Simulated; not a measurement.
# A Hubbard U under G0W0: GaAs (F-43m)

How do the start's gap and the G0W0 gap of GaAs (F-43m) follow the U on Ga d?

Method: G0W0 on a series of starts, plane waves, PAW.

**What was measured.**

- Gap 1.51 eV: band-edge emission energy from PL (direct gap at Gamma); photoluminescence, 633 nm excitation; 77 K; bulk crystal (MBE GaAs matrix around a thin InAs wetting layer on semi-insulating GaAs (100)) (“Photoluminescence of InAs/GaAs quantum dots under direct two-photon excitation”, 2020, pmc:7331710).

- Gap 1.418 ± 0.005 eV: direct gap E0 at Gamma from PR; modulated photoreflectance, low-field lineshape fit; 300 K; bulk crystal (semi-insulating GaAs(001) reference substrate) (“Evidence of valence band perturbations in GaAsN/GaAs(001): A combined variable-angle spectroscopic ellipsometry and modulated photoreflectance investigation”, 2008, arxiv:0805.2212).

- Gap 1.42 eV: band-edge photoluminescence emission energy of the GaAs substrate; time-integrated photoluminescence; 300 K; bulk crystal ((001) GaAs substrate beneath GaBiAs epilayers) (“Investigation of the anisotropic electron g factor as a probe of the electronic structure of GaBixAs1-x/GaAs epilayers”, 2014, arxiv:1409.8467).

- Gap 1.412 ± 0.01 eV: direct gap E0 at Gamma from ellipsometry; variable-angle spectroscopic ellipsometry, parametric critical-point fit; 300 K; bulk crystal (semi-insulating GaAs(001) reference substrate with native oxide) (“Evidence of valence band perturbations in GaAsN/GaAs(001): A combined variable-angle spectroscopic ellipsometry and modulated photoreflectance investigation”, 2008, arxiv:0805.2212).

Report form: the programs' logs are mostly left out.

### Step 1. The starting structure

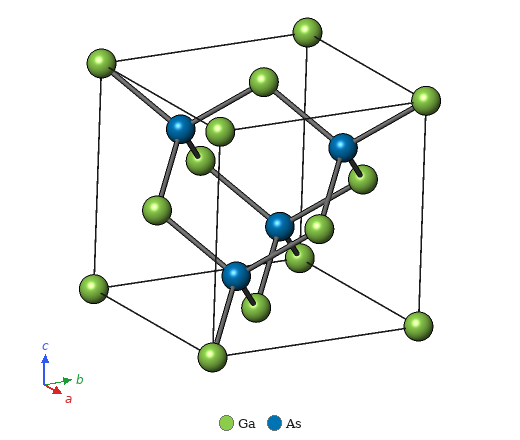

The cell as given, slightly off an axis (gallium green, arsenic blue). This picture shows the conventional cell, with its axes. Bonds to atoms that aren't drawn are left out. Some periodic images of atoms are drawn too.

The cell and positions come from the Crystallography Open Database and are kept as given unless a step says otherwise.

### Step 2. Start PBE

Now the one-shot GW correction: screening in the RPA, then the self-energy of the levels asked for. This step takes PAW set soft_1 files.

This step: G0W0 on PBE, plane waves, PAW; PAW set soft_1.

Input file input.yaml:

```yaml
crystal:
  lattice:
    - [0.0, 2.82685, 2.82685]
    - [2.82685, 0.0, 2.82685]
    - [2.82685, 2.82685, 0.0]
  atoms:
    - { symbol: Ga, position: [0.0, 0.0, 0.0] }
    - { symbol: As, position: [0.25, 0.25, 0.25] }
kpoints:
  mp_grid: { grid: [6, 6, 6] }
hamiltonian:
  xc: pbe
  pseudopotentials: { kind: paw, paw: { folder: soft_1 } }
scf:
  occupations: { method: fixed }
gw:
  n_empty_bands: 188
  ecut_chi: 150.0
  qp_bands: [v2, c2]
  qp_kpoints: band_edges
  screening: { model: contour_deformation }
```

The run is started by

```console
$ dft run input.yaml --threads 3 --pin off --max-ram 92160MiB --backend cuda --events-out ev --progress --plain --runs-dir out --devices 1 --max-vram 13GiB
```

Elapsed: 25 s, on 1 × NVIDIA H100 80GB HBM3 (shared by 6 runs) with 3 threads of AMD EPYC 7R13 (Zen 3), shared host; peak memory 1.2 GiB.

This step gave:

| Quantity | Value |
| --- | --- |
| bands summed | 202 |
| RPA ε∞ on this mesh (eigenvalues) | 50.13, 50.13, 50.13 |
| plane waves in the screening matrix | 169 |
| q-points in the mesh | 216 |
| G0W0 gap on the mesh | 1.235 eV |
| k of the valence top | 0, 0, 0 |
| k of the conduction bottom | 0, 0, 0 |
| starting gap on the mesh | 0.5160 eV |
| Z at the valence top | 0.7491 |
| Z at the conduction bottom | 0.7607 |
| least direct G0W0 gap on the computed points | 1.235 eV |

The gap on the mesh goes from 0.52 eV to 1.23 eV, a correction of +0.72 eV. Between the two edge states, bare exchange in place of the xc potential would open the gap by 5.55 eV, and correlation takes back 4.83 eV.

### Step 3. Start PBE+U(Ga-d,1)

A Hubbard term shifts the chosen shell in the start, and with it the screening and the orbitals.

This step: G0W0 on PBE+U, plane waves, PAW; PAW set soft_1.

input.yaml, as its differences from that of step 2:

```diff
@@ -12,2 +12,5 @@
   xc: pbe
+  hubbard:
+    projectors: ortho-atomic
+    sites: [{ species: Ga, l: d, u_eff: 1.0 }]
   pseudopotentials: { kind: paw, paw: { folder: soft_1 } }
```

The job ended after 22 s (1 × NVIDIA H100 80GB HBM3 (shared by 6 runs) with 3 threads; peak memory 1.2 GiB; 33 s of CPU time).

This step gave:

```
bands summed                                 : 202
RPA ε∞ on this mesh (eigenvalues)            : 49.30, 49.30, 49.30
plane waves in the screening matrix          : 169
q-points in the mesh                         : 216
G0W0 gap on the mesh                         : 1.240 eV
k of the valence top                         : 0, 0, 0
k of the conduction bottom                   : 0, 0, 0
starting gap on the mesh                     : 0.5202 eV
Z at the valence top                         : 0.7492
Z at the conduction bottom                   : 0.7609
least direct G0W0 gap on the computed points : 1.240 eV
```

Against the run with 6×6×6 mesh, 188 empty bands, screening to 150 eV, PAW set soft_1 files on PBE, the gap moves by +0.005 eV.

### Step 4. Start PBE+U(Ga-d,2)

input.yaml, as its differences from that of step 3:

```diff
@@ -14,3 +14,3 @@
     projectors: ortho-atomic
-    sites: [{ species: Ga, l: d, u_eff: 1.0 }]
+    sites: [{ species: Ga, l: d, u_eff: 2.0 }]
   pseudopotentials: { kind: paw, paw: { folder: soft_1 } }
```

Run time: 15 s. Hardware: 1 × NVIDIA H100 80GB HBM3 (shared by 6 runs) with 3 threads; peak memory 1.2 GiB; 18 s of CPU time.

Numbers from this step:

- bands summed: 202
- RPA ε∞ on this mesh (eigenvalues): 48.53, 48.53, 48.53
- plane waves in the screening matrix: 169
- G0W0 gap on the mesh: 1.244 eV
- k of the valence top: 0, 0, 0
- k of the conduction bottom: 0, 0, 0
- starting gap on the mesh: 0.5242 eV
- least direct G0W0 gap on the computed points: 1.244 eV

Against the run with 6×6×6 mesh, 188 empty bands, screening to 150 eV, PAW set soft_1 files on PBE+U(Ga-d,1), the gap moves by +0.005 eV.

### Step 5. Start PBE+U(Ga-d,4)

input.yaml, as its differences from that of step 4:

```diff
@@ -14,3 +14,3 @@
     projectors: ortho-atomic
-    sites: [{ species: Ga, l: d, u_eff: 2.0 }]
+    sites: [{ species: Ga, l: d, u_eff: 4.0 }]
   pseudopotentials: { kind: paw, paw: { folder: soft_1 } }
```

It took 30 s on 1 × NVIDIA H100 80GB HBM3 (shared by 6 runs) with 3 threads; peak memory 1.2 GiB; 41 s of CPU time.

This step gave:

```
bands summed                                 : 202
RPA ε∞ on this mesh (eigenvalues)            : 47.20, 47.20, 47.20
plane waves in the screening matrix          : 169
G0W0 gap on the mesh                         : 1.253 eV
k of the valence top                         : 0, 0, 0
k of the conduction bottom                   : 0, 0, 0
starting gap on the mesh                     : 0.5314 eV
least direct G0W0 gap on the computed points : 1.253 eV
```

Against the run with 6×6×6 mesh, 188 empty bands, screening to 150 eV, PAW set soft_1 files on PBE+U(Ga-d,2), the gap moves by +0.008 eV.

### Step 6. The series

All with 6×6×6 mesh, 188 empty bands, screening to 150 eV, PAW set soft_1 files. Times are wall times on 1 × NVIDIA H100 80GB HBM3 (shared by 6 runs) with 3 threads of AMD EPYC 7R13 (Zen 3), shared host, good to a factor of about two.

```csv
U on Ga d (eV),starting gap (eV),G0W0 gap (eV),shift (eV),mean RPA ε∞,time
0,0.52,1.23,+0.72,50.13,25 s
1,0.52,1.24,+0.72,49.30,22 s
2,0.52,1.24,+0.72,48.53,15 s
4,0.53,1.25,+0.72,47.20,30 s
```

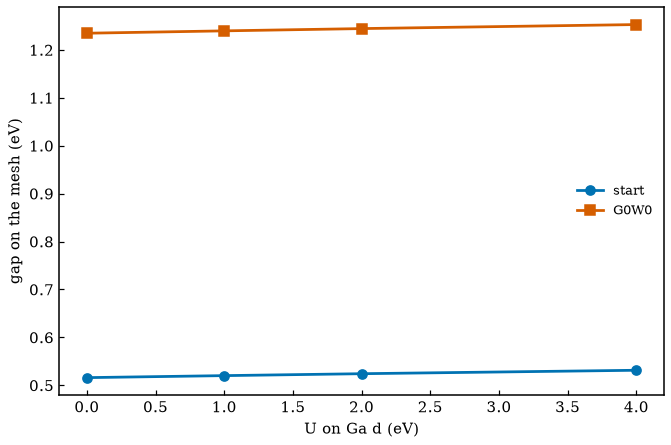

Starting and G0W0 gaps against the U on Ga d.

### Step 7. Outcome

```json
{
  "PBE": "start 0.52 eV, G0W0 1.23 eV",
  "PBE+U(Ga-d,1)": "start 0.52 eV, G0W0 1.24 eV",
  "PBE+U(Ga-d,2)": "start 0.52 eV, G0W0 1.24 eV",
  "PBE+U(Ga-d,4)": "start 0.53 eV, G0W0 1.25 eV",
  "known limits": "not at the basis limit; mesh may overstate the screening; no spin-orbit coupling; coarse k mesh"
}
```

In words: From 0 to 4 eV the starting gap changes by +0.02 eV and the G0W0 gap by +0.02 eV, while the mean ε∞ goes from 50.13 to 47.20. The correction stays positive over the whole series, so no start here reproduces itself. Against experiment, by G0W0@PBE: the direct gap of 1.23 eV lies −0.28 eV from the measured 1.51 eV (exciton, 77 K, 2020); the direct gap of 1.23 eV lies −0.18 eV from the measured 1.418 ± 0.005 eV (direct, 300 K, 2008); the direct gap of 1.23 eV lies −0.19 eV from the measured 1.42 eV (exciton, 300 K, 2014); the direct gap of 1.23 eV lies −0.18 eV from the measured 1.412 ± 0.01 eV (direct, 300 K, 2008). An exciton line or allowed optical edge lies below the quasiparticle gap by the binding energy; a forbidden edge can push the onset above it. The fundamental gap at the top of the series is 1.25 eV. These are gaps on a coarse mesh. The calculation has static nuclei and no excitons; a measured gap holds zero-point and thermal motion, which mostly lowers it. Bands and cutoff are finite, so the gap is not at the basis limit. The miss can reach some tenths of an eV and take either sign; the mesh is an error of its own. The 6×6×6 mesh is coarse for this cell (its supercell is 24 Å along the shortest edge). The RPA ε∞ on it, from the PBE start, is 50.13; such meshes misread the long-range screening, most where the gap is narrow. The RPA ε∞ on this mesh reaches over 25; with a narrow direct gap a coarse mesh can overstate it, and the correction is then too small. The many-body steps are scalar-relativistic: spin-orbit coupling is not in them.

[Paths, hosts, dates, memory and timing lines, banners, echoed tables and standing remarks are left out of the program output.]

[Logs are printed without paths, hosts, clocks, repeated set-up lines and the standing remarks that a program may print on its own settings, such as how far it seeks lower states.]

[Runs of the session that timed out or met a known fault of the program may be left out.]

[Cells called generated may have been cut or substituted from an entry of the Crystallography Open Database or the Materials Project.]

[Hosts, paths, dates, database ids (printed as entryN), source tags and the programs' standing remarks are cut or masked in the printed files.]
